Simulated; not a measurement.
# How many bands does the GW gap of ZrO2 (P2_1/c) need?, part 2 of 2

Wanted: a G0W0 gap for ZrO2 (P2_1/c) that is converged in bands and cutoff, or an estimate of the limit.

G0W0 on r2SCAN, plane waves, PAW. Known limits of the many-body steps: not at the basis limit; no spin-orbit coupling; coarse k mesh.

So far. Step 4 (771 empty bands, screening to 180 eV): Against the run with 4×4×4 mesh, 358 empty bands, screening to 108 eV, the gap moves by +0.09 eV.

## 5. Changing the k mesh: 2×2×2 mesh, 358 empty bands, screening to 108 eV

A second mesh at equal bands and cutoff isolates the sampling error. Bands and cutoff differ from the step before, so it is read against an earlier run that matches them.

The input, input.yaml:

```yaml
crystal:
  lattice:
    - [5.1487, 0.0, 0.0]
    - [0.0, 5.2023, 0.0]
    - [-0.8477618041, 0.0, 5.2551587544]
  atoms:
    - { symbol: Zr, position: [0.2762, 0.0397, 0.209] }
    - { symbol: Zr, position: [0.7238, 0.5397, 0.291] }
    - { symbol: Zr, position: [0.7238, 0.9603, 0.791] }
    - { symbol: Zr, position: [0.2762, 0.4603, 0.709] }
    - { symbol: O, position: [0.449, 0.7559, 0.4792] }
    - { symbol: O, position: [0.551, 0.2559, 0.0208] }
    - { symbol: O, position: [0.551, 0.2441, 0.5208] }
    - { symbol: O, position: [0.449, 0.7441, 0.9792] }
    - { symbol: O, position: [0.0694, 0.3315, 0.3463] }
    - { symbol: O, position: [0.9306, 0.8315, 0.1537] }
    - { symbol: O, position: [0.9306, 0.6685, 0.6537] }
    - { symbol: O, position: [0.0694, 0.1685, 0.8463] }
kpoints:
  mp_grid: { grid: [2, 2, 2] }
hamiltonian:
  xc: r2scan
scf:
  occupations: { method: fixed }
gw:
  n_empty_bands: 358
  ecut_chi: 108
  qp_bands: [v4, c4]
  qp_kpoints: band_edges
  screening: { model: contour_deformation }
```

Launch:

```bash
dft run input.yaml --threads 3 --pin off --max-ram 92160MiB --backend cuda --events-out ev --progress --plain --runs-dir out --devices 1 --max-vram 13GiB
```

Numbers of over 12 decimals in the logs are rounded to 6 here.

Log:

```text
GPUs: using 1 of 1 available (devices: 1).
[...]
GPU FFT provider: cuFFT
GPU libraries: cuBLAS 13.8.2, cuFFT 12.4.0, cuSOLVER 12.3.4
Crystal: 12 atoms, lattice volume = 140.760 Å³
Basis set: ecut = 500 eV, 3617 PW (Γ), exchange–correlation on 160×160×160 points (64 copies of the dense FFT grid, shifted against one another)
Bands: 60, of which v1, the nominal top of the filled ones, is band 48 counted from 1 (47 counted from 0)
[...]
0    52     15.6368   -11.1883    -5.4054   -17.6384  0.7983    16.6945    16.6815  root
[...]
7    49     14.7831   -10.9159    -4.8588   -16.7136  0.8088    15.7307    15.7220  root
     7    50     14.7831   -10.9159    -4.8588   -16.7136  0.8088    15.7307    15.7220  root
     7    51     15.3301   -10.8722    -5.1375   -16.9858  0.8068    16.3164    16.3063  root
     7    52     15.3301   -10.8722    -5.1375   -16.9858  0.8068    16.3164    16.3063  root
[key lines of the parts left out:]
SCF converged after 8 iterations
Free energy (F): -21352.871986 eV
Fermi energy:    10.200577 eV
```

It took 25 s on 1 × NVIDIA H100 80GB HBM3 (shared by 6 runs) with 3 threads of AMD EPYC 7R13 (Zen 3), shared host; peak memory 1.6 GiB; 19 s of CPU time.

Numbers from this step:

```yaml
bands_summed: 406
rpa_eps_infinity_on_this_mesh_eigenvalues: 4.379, 4.708, 4.736
plane_waves_in_the_screening_matrix: 363
g0w0_gap_on_the_mesh: 5.253 eV
k_of_the_valence_top: 0, 0, 0
k_of_the_conduction_bottom: -0.5, 0, 0
starting_gap_on_the_mesh: 4.162 eV
least_direct_g0w0_gap_on_the_computed_points: 5.336 eV
```

Against the run with 4×4×4 mesh, 358 empty bands, screening to 108 eV, the gap moves by −0.002 eV.

## 6. Changing the frequency model: 4×4×4 mesh, 771 empty bands, screening to 180 eV, plasmon pole

A plasmon pole stands in for the full frequency dependence of the screening; this run shows what that costs in accuracy. Bands and cutoff differ from the step before, so it is read against an earlier run that matches them.

input.yaml: that of step 5 with these lines changed.

```diff
@@ -19,3 +19,3 @@
 kpoints:
-  mp_grid: { grid: [2, 2, 2] }
+  mp_grid: { grid: [4, 4, 4] }
 hamiltonian:
@@ -25,6 +25,6 @@
 gw:
-  n_empty_bands: 358
-  ecut_chi: 108
+  n_empty_bands: 771
+  ecut_chi: 180.0
   qp_bands: [v4, c4]
   qp_kpoints: band_edges
-  screening: { model: contour_deformation }
+  screening: { model: godby_needs }
```

Log:

```text
GPUs: using 1 of 1 available (devices: 1).
[...]
GPU FFT provider: cuFFT
GPU libraries: cuBLAS 13.8.2, cuFFT 12.4.0, cuSOLVER 12.3.4
Crystal: 12 atoms, lattice volume = 140.760 Å³
Basis set: ecut = 500 eV, 3617 PW (Γ), exchange–correlation on 160×160×160 points (64 copies of the dense FFT grid, shifted against one another)
Bands: 60, of which v1, the nominal top of the filled ones, is band 48 counted from 1 (47 counted from 0)
[...]
0    52     15.6362   -11.2288    -5.4488   -17.6393  0.8302    16.5986    16.5979  root
[...]
29    49     14.7822   -10.9676    -4.9125   -16.7138  0.8347    15.6186    15.6159  root
    29    50     14.7822   -10.9676    -4.9125   -16.7138  0.8347    15.6186    15.6159  root
    29    51     15.3296   -10.9300    -5.1843   -16.9872  0.8353    16.2058    16.2025  root
    29    52     15.3296   -10.9300    -5.1843   -16.9872  0.8353    16.2058    16.2025  root
[key lines of the parts left out:]
SCF converged after 8 iterations
Free energy (F): -21352.900710 eV
Fermi energy:    10.196350 eV
```

Elapsed: 6.5 min, on 1 × NVIDIA H100 80GB HBM3 (shared by 6 runs) with 3 threads; peak memory 9 GiB.

Numbers from this step:

* bands summed: 819
* plasmon-pole fit frequency: 30.67 eV
* RPA ε∞ on this mesh (eigenvalues): 4.300, 4.653, 4.675
* plane waves in the screening matrix: 771
* G0W0 gap on the mesh: 5.286 eV
* k of the valence top: 0, 0, 0
* k of the conduction bottom: -0.5, 0, 0
* starting gap on the mesh: 4.165 eV
* least direct G0W0 gap on the computed points: 5.369 eV

Against the run with 4×4×4 mesh, 771 empty bands, screening to 180 eV, the gap moves by −0.06 eV.

## 7. Changing the files and raising the bands: 4×4×4 mesh, 1144 empty bands, screening to 234 eV, hard PAW files

Other atomic data (hard PAW) test the pseudisation: the cutoff goes from 500 to 1050 eV, with the same valence electrons. Bands and screening cutoff change too, so the step is no clean test of the files.

input.yaml: that of step 6 with these lines changed.

```diff
@@ -22,2 +22,3 @@
   xc: r2scan
+  pseudopotentials: { kind: paw, source: dft }
 scf:
@@ -25,6 +26,6 @@
 gw:
-  n_empty_bands: 771
-  ecut_chi: 180.0
+  n_empty_bands: 1144
+  ecut_chi: 234.0
   qp_bands: [v4, c4]
   qp_kpoints: band_edges
-  screening: { model: godby_needs }
+  screening: { model: contour_deformation }
```

Log:

```text
GPUs: using 1 of 1 available (devices: 1).
[...]
GPU FFT provider: cuFFT
GPU libraries: cuBLAS 13.8.2, cuFFT 12.4.0, cuSOLVER 12.3.4
Crystal: 12 atoms, lattice volume = 140.760 Å³
Basis set: ecut = 1050 eV, 10895 PW (Γ), exchange–correlation on 256×256×256 points (64 copies of the dense FFT grid, shifted against one another)
Bands: 60, of which v1, the nominal top of the filled ones, is band 48 counted from 1 (47 counted from 0)
[...]
0    52     15.5484   -11.2257    -5.6484   -17.6353  0.7968    16.3164    16.3097  root
[...]
29    49     14.6925   -10.9623    -5.0764   -16.7074  0.8079    15.3654    15.3612  root
    29    50     14.6925   -10.9623    -5.0764   -16.7074  0.8079    15.3654    15.3612  root
    29    51     15.2401   -10.9244    -5.3522   -16.9804  0.8060    15.9490    15.9440  root
    29    52     15.2401   -10.9244    -5.3522   -16.9804  0.8060    15.9490    15.9440  root
[key lines of the parts left out:]
SCF converged after 9 iterations
Free energy (F): -21354.884496 eV
Fermi energy:    10.107325 eV
```

Run time: 13 min. Hardware: 1 × NVIDIA H100 80GB HBM3 (shared by 6 runs) with 3 threads; peak memory 13 GiB.

This step gave:

```
bands summed                                 : 1192
RPA ε∞ on this mesh (eigenvalues)            : 4.296, 4.647, 4.667
plane waves in the screening matrix          : 1157
G0W0 gap on the mesh                         : 5.396 eV
k of the valence top                         : 0, 0, 0
k of the conduction bottom                   : -0.5, 0, 0
starting gap on the mesh                     : 4.163 eV
least direct G0W0 gap on the computed points : 5.473 eV
```

Against the run with 4×4×4 mesh, 771 empty bands, screening to 180 eV, the gap moves by +0.05 eV.

## 8. Convergence and cost

Times are wall times on 1 × NVIDIA H100 80GB HBM3 (shared by 6 runs) with 3 threads of AMD EPYC 7R13 (Zen 3), shared host, good to a factor of about two.

```csv
mesh,files,frequency,bands summed,cutoff (eV),start (eV),G0W0 (eV),time,host memory (GiB)
4×4×4,default PAW,contour deformation,174,54,4.165,5.390,55 s,1.7
4×4×4,default PAW,contour deformation,406,108,4.165,5.255,1.8 min,2.6
4×4×4,default PAW,contour deformation,819,180,4.165,5.343,2.9 min,5.2
2×2×2,default PAW,contour deformation,406,108,4.162,5.253,25 s,1.6
4×4×4,default PAW,plasmon pole,819,180,4.165,5.286,6.5 min,9.0
4×4×4,hard PAW,contour deformation,1192,234,4.163,5.396,13 min,13
```

The parts of the quasiparticle energy at the two band edges (eV; QP = start + Σx + Σc − Vxc):

```csv
run,edge,start,Σx,Σc,Vxc,Z,QP
174 bands,valence top,10.20,-25.79,4.82,-21.06,0.77,10.28
174 bands,conduction bottom,14.36,-10.93,-4.36,-16.59,0.82,15.67
406 bands,valence top,10.20,-25.79,4.56,-21.06,0.76,10.03
406 bands,conduction bottom,14.36,-10.93,-4.74,-16.59,0.81,15.28
819 bands,valence top,10.20,-25.79,4.31,-21.06,0.76,9.77
819 bands,conduction bottom,14.36,-10.93,-4.91,-16.59,0.81,15.12
```

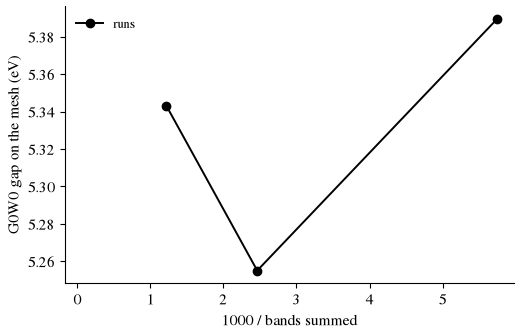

The gap against one over the number of bands.

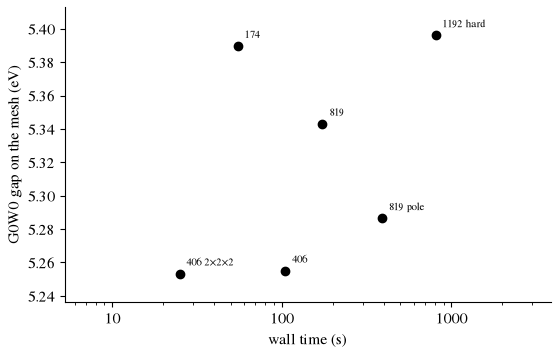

Result against wall time.

## 9. Results

```yaml
174_bands_54_ev: 5.390 eV
406_bands_108_ev: 5.255 eV
819_bands_180_ev: 5.343 eV
mesh_and_start: 4×4×4, r2SCAN
```

From 174 to 819 bands the gap moves by −0.05 eV while the time grows 3.2-fold. Σc changes by −0.51 eV at the valence top and −0.55 eV at the conduction bottom, so the levels themselves move more than the gap between them. The gap turns back along the series, so no limit is drawn from it. On the 2×2×2 mesh in place of 4×4×4 the gap differs by −0.002 eV, of which −0.003 eV is already in the start. The plasmon-pole model gives −0.06 eV against contour deformation, 5 % of the correction, and saved no time in this program. With hard PAW files and 1192 bands the gap is 5.40 eV. The many-body steps are scalar-relativistic: spin-orbit coupling is not in them.

[Paths, hosts, dates, memory and timing lines, banners, echoed tables and standing remarks are left out of the program output.]

[Logs are printed without paths, hosts, clocks, repeated set-up lines and the standing remarks that a program may print on its own settings, such as how far it seeks lower states.]

[Runs of the session that timed out or met a known fault of the program may be left out.]

[Cells called generated may have been cut or substituted from an entry of the Crystallography Open Database or the Materials Project.]

[Hosts, paths, dates, database ids (printed as entryN), source tags and the programs' standing remarks are cut or masked in the printed files.]
